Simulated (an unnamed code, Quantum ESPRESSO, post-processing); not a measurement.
# Tuning the work function of Pt(100), part 7 of 7

Aim: how a monolayer of each of several elements shifts the work function of Pt(100).

Quantum ESPRESSO 7.5; plane-wave DFT, PBE, GBRV ultrasoft pseudopotentials; geometry by the unnamed code with PAW datasets.

So far. Step 13 (Self-consistent run, Pd overlayer): The covered face stands at 5.06 eV against 5.71 eV when clean. Step 13 (Self-consistent run, Pd overlayer): Inside the slab this potential holds the local part of the pseudopotentials, which can be repulsive at the nuclei; only its value in the vacuum has a meaning of its own.

## (14) Projections on atomic orbitals, Pd overlayer

The input, Pd.pdos.in:

```
&projwfc
  prefix = 'Pd.esm'
  outdir = './out'
  filpdos = 'Pd.pdos'
  Emin = -13.37
  Emax = -1.37
  DeltaE = 0.1
  ngauss = 0
  degauss = 0.01
/
```

Run with:

```
$ OMP_NUM_THREADS=1 mpirun -n 4 projwfc.x -in Pd.pdos.in > Pd.pdos.out
```

Log:

```text
[banner, memory and clock lines left out]
Program PROJWFC v.7.5 starts

          URL

     ./out/Pd.esm.save/

     IMPORTANT: XC functional enforced from input :
     Exchange-correlation= PBE
                           (   1   4   3   4   0   0   0)
     Any further DFT definition will be discarded
     Please, verify this is what you really want

     negative rho (up, down):  9.744E-01 0.000E+00

     Gaussian broadening (read from input): ngauss,degauss=   0    0.010000

     Calling projwave ....
     one sub-group per band group will be used

     linear algebra parallelized on   4 procs

  Problem Sizes
  natomwfc =           72
  nx       =           36
  nbnd     =           58
  nkstot   =           21
  npwx     =         1588
  nkb      =          108

     Atomic states used for projection
     (read from pseudopotential files):

     state #   1: atom   1 (Pt ), wfc  1 (l=1 m= 1)
     state #   2: atom   1 (Pt ), wfc  1 (l=1 m= 2)
     state #   3: atom   1 (Pt ), wfc  1 (l=1 m= 3)
     state #   4: atom   1 (Pt ), wfc  2 (l=2 m= 1)
     state #   5: atom   1 (Pt ), wfc  2 (l=2 m= 2)
     state #   6: atom   1 (Pt ), wfc  2 (l=2 m= 3)
     state #   7: atom   1 (Pt ), wfc  2 (l=2 m= 4)
     state #   8: atom   1 (Pt ), wfc  2 (l=2 m= 5)
     state #   9: atom   1 (Pt ), wfc  3 (l=0 m= 1)
     state #  10: atom   1 (Pt ), wfc  4 (l=1 m= 1)
     state #  11: atom   1 (Pt ), wfc  4 (l=1 m= 2)
     state #  12: atom   1 (Pt ), wfc  4 (l=1 m= 3)
     state #  13: atom   2 (Pt ), wfc  1 (l=1 m= 1)
     state #  14: atom   2 (Pt ), wfc  1 (l=1 m= 2)
     state #  15: atom   2 (Pt ), wfc  1 (l=1 m= 3)
     state #  16: atom   2 (Pt ), wfc  2 (l=2 m= 1)
     state #  17: atom   2 (Pt ), wfc  2 (l=2 m= 2)
     state #  18: atom   2 (Pt ), wfc  2 (l=2 m= 3)
     state #  19: atom   2 (Pt ), wfc  2 (l=2 m= 4)
     state #  20: atom   2 (Pt ), wfc  2 (l=2 m= 5)
     state #  21: atom   2 (Pt ), wfc  3 (l=0 m= 1)
     state #  22: atom   2 (Pt ), wfc  4 (l=1 m= 1)
     state #  23: atom   2 (Pt ), wfc  4 (l=1 m= 2)
     state #  24: atom   2 (Pt ), wfc  4 (l=1 m= 3)
     state #  25: atom   3 (Pt ), wfc  1 (l=1 m= 1)
     state #  26: atom   3 (Pt ), wfc  1 (l=1 m= 2)
     state #  27: atom   3 (Pt ), wfc  1 (l=1 m= 3)
     state #  28: atom   3 (Pt ), wfc  2 (l=2 m= 1)
     state #  29: atom   3 (Pt ), wfc  2 (l=2 m= 2)
     state #  30: atom   3 (Pt ), wfc  2 (l=2 m= 3)
     state #  31: atom   3 (Pt ), wfc  2 (l=2 m= 4)
     state #  32: atom   3 (Pt ), wfc  2 (l=2 m= 5)
     state #  33: atom   3 (Pt ), wfc  3 (l=0 m= 1)
     state #  34: atom   3 (Pt ), wfc  4 (l=1 m= 1)
     state #  35: atom   3 (Pt ), wfc  4 (l=1 m= 2)
     state #  36: atom   3 (Pt ), wfc  4 (l=1 m= 3)
     state #  37: atom   4 (Pt ), wfc  1 (l=1 m= 1)
     state #  38: atom   4 (Pt ), wfc  1 (l=1 m= 2)
     state #  39: atom   4 (Pt ), wfc  1 (l=1 m= 3)
     state #  40: atom   4 (Pt ), wfc  2 (l=2 m= 1)
     state #  41: atom   4 (Pt ), wfc  2 (l=2 m= 2)
     state #  42: atom   4 (Pt ), wfc  2 (l=2 m= 3)
     state #  43: atom   4 (Pt ), wfc  2 (l=2 m= 4)
     state #  44: atom   4 (Pt ), wfc  2 (l=2 m= 5)
     state #  45: atom   4 (Pt ), wfc  3 (l=0 m= 1)
     state #  46: atom   4 (Pt ), wfc  4 (l=1 m= 1)
     state #  47: atom   4 (Pt ), wfc  4 (l=1 m= 2)
     state #  48: atom   4 (Pt ), wfc  4 (l=1 m= 3)
     state #  49: atom   5 (Pt ), wfc  1 (l=1 m= 1)
     state #  50: atom   5 (Pt ), wfc  1 (l=1 m= 2)
     state #  51: atom   5 (Pt ), wfc  1 (l=1 m= 3)
     state #  52: atom   5 (Pt ), wfc  2 (l=2 m= 1)
     state #  53: atom   5 (Pt ), wfc  2 (l=2 m= 2)
     state #  54: atom   5 (Pt ), wfc  2 (l=2 m= 3)
     state #  55: atom   5 (Pt ), wfc  2 (l=2 m= 4)
     state #  56: atom   5 (Pt ), wfc  2 (l=2 m= 5)
     state #  57: atom   5 (Pt ), wfc  3 (l=0 m= 1)
     state #  58: atom   5 (Pt ), wfc  4 (l=1 m= 1)
     state #  59: atom   5 (Pt ), wfc  4 (l=1 m= 2)
     state #  60: atom   5 (Pt ), wfc  4 (l=1 m= 3)
     state #  61: atom   6 (Pd ), wfc  1 (l=1 m= 1)
     state #  62: atom   6 (Pd ), wfc  1 (l=1 m= 2)
     state #  63: atom   6 (Pd ), wfc  1 (l=1 m= 3)
     state #  64: atom   6 (Pd ), wfc  2 (l=2 m= 1)
     state #  65: atom   6 (Pd ), wfc  2 (l=2 m= 2)
     state #  66: atom   6 (Pd ), wfc  2 (l=2 m= 3)
     state #  67: atom   6 (Pd ), wfc  2 (l=2 m= 4)
     state #  68: atom   6 (Pd ), wfc  2 (l=2 m= 5)
     state #  69: atom   6 (Pd ), wfc  3 (l=0 m= 1)
     state #  70: atom   6 (Pd ), wfc  4 (l=1 m= 1)
     state #  71: atom   6 (Pd ), wfc  4 (l=1 m= 2)
     state #  72: atom   6 (Pd ), wfc  4 (l=1 m= 3)

[... projections of each state ...]
Lowdin Charges:

     Atom #   1: total charge =  15.9691, s =  0.4473,
     Atom #   1: total charge =  15.9691, p =  6.7842, pz=  2.1803, px=  2.3019, py=  2.3019,
     Atom #   1: total charge =  15.9691, d =  8.7375, dz2=  1.8376, dxz=  1.7569, dyz=  1.7569, dx2-y2=  1.5853, dxy=  1.8008,
     Atom #   2: total charge =  16.0098, s =  0.3537,
     Atom #   2: total charge =  16.0098, p =  7.0279, pz=  2.3623, px=  2.3328, py=  2.3328,
     Atom #   2: total charge =  16.0098, d =  8.6283, dz2=  1.8236, dxz=  1.6488, dyz=  1.6488, dx2-y2=  1.6668, dxy=  1.8403,
     Atom #   3: total charge =  15.9870, s =  0.3502,
     Atom #   3: total charge =  15.9870, p =  6.9939, pz=  2.3341, px=  2.3299, py=  2.3299,
     Atom #   3: total charge =  15.9870, d =  8.6429, dz2=  1.8188, dxz=  1.6669, dyz=  1.6669, dx2-y2=  1.6756, dxy=  1.8146,
     Atom #   4: total charge =  15.9838, s =  0.3528,
     Atom #   4: total charge =  15.9838, p =  6.9852, pz=  2.3306, px=  2.3273, py=  2.3273,
     Atom #   4: total charge =  15.9838, d =  8.6458, dz2=  1.8119, dxz=  1.6747, dyz=  1.6747, dx2-y2=  1.6572, dxy=  1.8273,
     Atom #   5: total charge =  15.9935, s =  0.3677,
     Atom #   5: total charge =  15.9935, p =  6.9760, pz=  2.3373, px=  2.3194, py=  2.3194,
     Atom #   5: total charge =  15.9935, d =  8.6498, dz2=  1.8076, dxz=  1.6808, dyz=  1.6808, dx2-y2=  1.6210, dxy=  1.8595,
     Atom #   6: total charge =  16.0008, s =  0.2953,
     Atom #   6: total charge =  16.0008, p =  6.6401, pz=  2.1466, px=  2.2468, py=  2.2468,
     Atom #   6: total charge =  16.0008, d =  9.0653, dz2=  1.8817, dxz=  1.8242, dyz=  1.8242, dx2-y2=  1.7001, dxy=  1.8353,
     Spilling Parameter:   0.0006

Note: The following floating-point exceptions are signalling: IEEE_DIVIDE_BY_ZERO IEEE_UNDERFLOW_FLAG
Note: The following floating-point exceptions are signalling: IEEE_DIVIDE_BY_ZERO IEEE_UNDERFLOW_FLAG
Note: The following floating-point exceptions are signalling: IEEE_DIVIDE_BY_ZERO IEEE_UNDERFLOW_FLAG
Note: The following floating-point exceptions are signalling: IEEE_DIVIDE_BY_ZERO IEEE_UNDERFLOW_FLAG
```

Read from the output:

| Item | Value |
| --- | --- |
| spilling of the projection | 6.00e-4 |

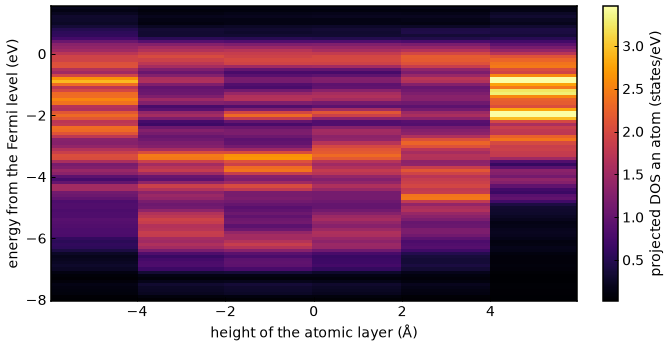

Projected DOS an atom over height of the atomic layer and energy from the Fermi level. Columns are the atomic layers from the bottom up.

The atomic orbitals miss 0.1 % of the occupied states; for empty states the projections can miss much more.

## (15) The series side by side

Against the clean face, with Pauling's electronegativity for orientation:

| overlayer | electronegativity | height over the top plane (Å) | change of work function (eV) | step from the unnamed code's dipole (eV) |
| --- | --- | --- | --- | --- |
| Ag | 1.93 | 2.11 | -1.26 | -1.20 |
| Pd | 2.2 | 1.97 | -0.65 | -0.64 |

All levels:

| level | covered face (eV) | bare face (eV) | unnamed code, covered face (eV) | dipole by the unnamed code (e Å) | CPU time (s) |
| --- | --- | --- | --- | --- | --- |
| clean | 5.711 | 5.7 | 5.691 | -7.45e-4 | 325.6 |
| Cu | - | - | 4.38 | 0.05315 | 708.7 |
| Ag | 4.454 | 5.655 | 4.449 | 0.05042 | 433 |
| Au | - | - | 5.264 | 0.01587 | 6153 |
| Pd | 5.061 | 5.679 | 5.03 | 0.0266 | 464.6 |

## (16) Worked from the printed numbers

Under Ag the faces differ by -1.20 eV. By the Helmholtz relation p = −Δφ A/180.95 = +0.0510 e Å a cell, or +0.25 D; the unnamed code's dipole is +0.0504 e Å.

## (17) Outcome

| Property | Result |
| --- | --- |
| work function of the clean face | 5.71 eV |
| change under Ag | -1.26 eV |
| change under Pd | -0.65 eV |

In words: On a clean face of 5.71 eV the changes run from -1.26 eV (Ag) to -0.65 eV (Pd) (PBE, GBRV ultrasoft). Of 4 overlayers planned, 2 are shown; the others were not run or did not converge. The bare face moves by 0.04 eV over the row; it should not move at all, so the changes above are uncertain by about as much. Full 1×1 monolayers on one site are model structures; at this coverage neighbours depolarise each other, and real layers may take other sites or reconstruct. The upper layers were relaxed under PBE at the tabulated lattice constant. Spin-orbit coupling is left out; depending on the atoms that carry the levels of interest, it can split and shift them by tenths of an eV to an eV or more.

Calculation against experiment:

| quantity | measured | PBE, GBRV ultrasoft, clean |
| --- | --- | --- |
| work function (clean (100) face, which reconstructs) (eV) | 5.7 | 5.71 (+0.01 eV) |

Measured values from arxiv:1902.07811 (2019).

Verdict: The work function is off by +0.01 eV: good agreement. The grades are ours: good and fair within 3 and 7 % for the work function. Other measurements of the same face can differ from the value quoted by 0.1 to 0.2 eV.

[Logs are printed without paths, hosts, clocks, repeated set-up lines and the standing remarks that a program may print on its own settings, such as how far it seeks lower states.]

[Hosts, paths, dates, database ids (printed as entryN), source tags and the programs' standing remarks are cut or masked in the printed files.]

[Maps of the electrostatic potential energy from the unnamed code leave out the sawtooth potential of an applied field or a dipole correction, so their vacuum need not be flat; planar profiles and work functions include it.]
